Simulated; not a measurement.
# GaAg₂ seen along its three axes

GaAg₂, hexagonal, space group P6̄2m (No. 189), a = 7.767 Å and c = 2.886 Å. The picture shows the structure after relaxing cell and atoms with r²SCAN.

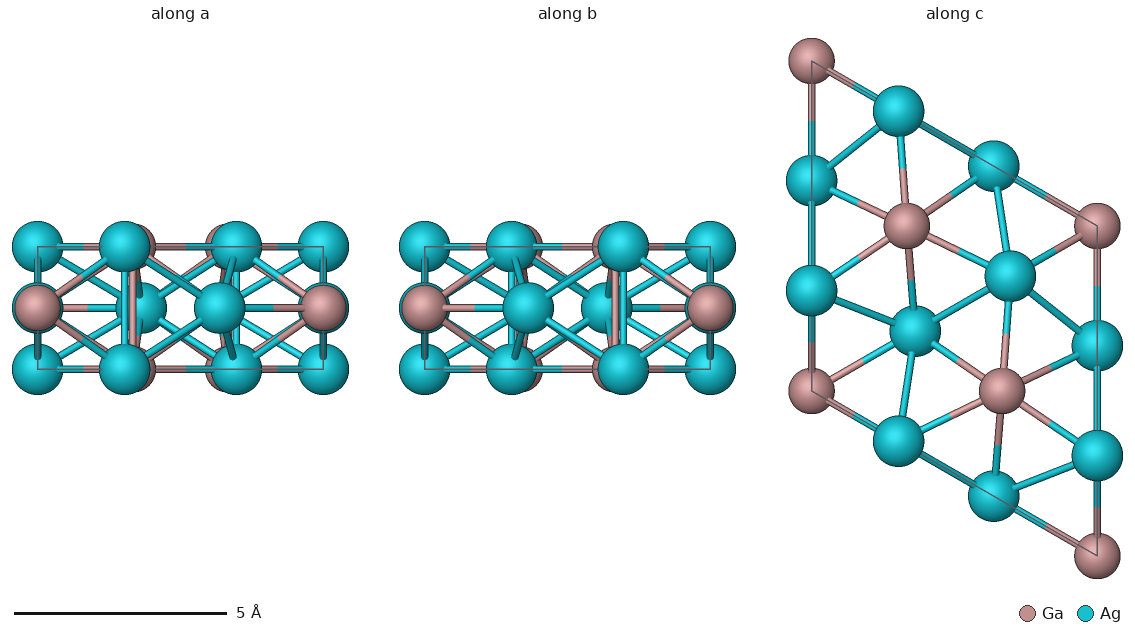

Down c the outline of the cell is a rhombus with angles of 60° and 120°, 7.77 Å on a side. The other two views show the cell's height c = 2.89 Å.

Atoms that lie behind one another merge in such a view: the 23 balls drawn show at 16 places down a, 16 places down b and 16 places down c.

The structure is taken as given: this run doesn't tell whether it is the form that the compound takes at room conditions.

Measured cost: 2.1 min on 4 threads of Arm Neoverse V2, shared host (cell relaxation, r2SCAN, GaAg2, 9 atoms, k-mesh 6×6×13, cutoff 500 eV).
